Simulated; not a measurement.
# The crystal structure of Ti₃O₅

Ti₃O₅, monoclinic, space group C2/m (No. 12); a = 9.523 Å, b = 3.820 Å, c = 9.087 Å and β = 91.1°. Cell and atoms were relaxed with LDA.

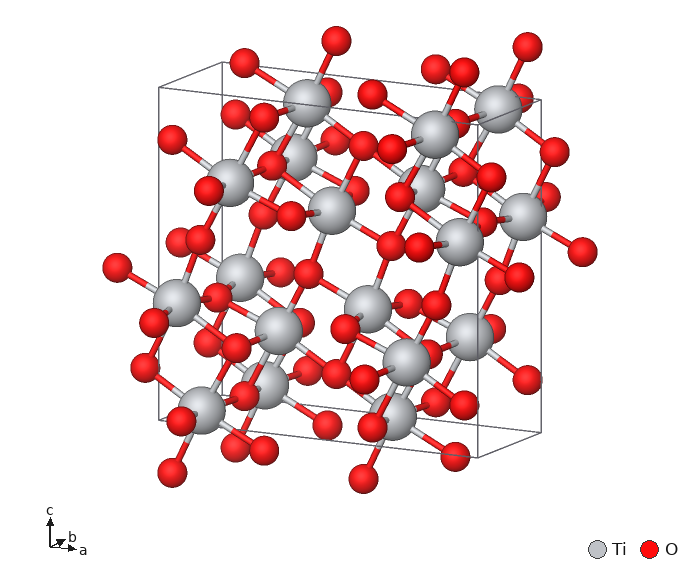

Thin lines mark the conventional cell. Atoms beyond the cell are drawn where they complete the neighbours of those inside.

Each Ti has six O neighbours, 1.86–2.13 Å away, at the corners of a distorted octahedron. The TiO₆ octahedra share edges and corners with one another. Taken together, the bonds run through the whole crystal in three dimensions.

With 4 formula units in a cell of 330.6 Å³ the density is 4.49 g/cm³.

Cost of the run (cell relaxation, LDA, Ti3O5, 16 atoms, k-mesh 8×8×4, cutoff 420 eV): 4.3 min of wall time on 4 threads of Arm Neoverse V2, shared host.
